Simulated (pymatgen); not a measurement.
# From powder lines to a crystal structure

A compound of sodium and sulfur in the ratio 2 : 1, with a density of 1.85 g/cm³, gives this powder pattern with Cu Kα radiation (1.5418 Å). What is its structure?

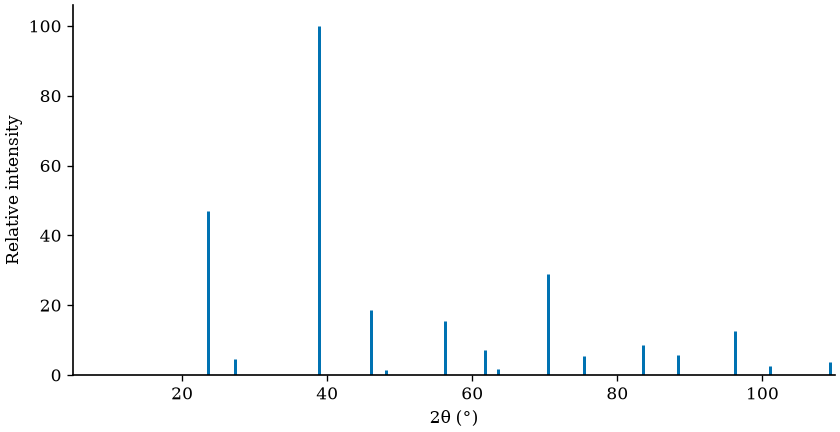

## Solution

1. With Cu Kα radiation (1.5418 Å) the first seven lines stand at 2θ = 23.54°, 27.24°, 38.91°, 45.98°, 48.15°, 56.20° and 61.76°. Their sin² θ stand to each other as 3, 4, 8, 11, 12, 16 and 19, sums of three squares. Only lines with all indices odd or all even occur, so the lattice is face-centred cubic, with a = 6.547 Å.
2. A formula unit weighs 78.0 g/mol. With the density of 1.85 g/cm³ the cell holds ρa³N_A/M = 4.00 of them, so four.
3. The four sulfur atoms take the points of the face-centred lattice. Eight sodium atoms fit where a cubic cell has eight equal places of high symmetry, at the quarters of its diagonals.

Na₂S has the fluorite structure with the places of metal and nonmetal exchanged (antifluorite), space group Fm3̄m, a = 6.547 Å. Each sodium atom has four sulfur neighbours at √3a/4 = 2.83 Å. (The pattern is a simulation.)

Cost of the run (pymatgen, X-ray powder pattern, Na2S): 1.3 s of wall time on 1 thread of Arm Neoverse V2, shared host.
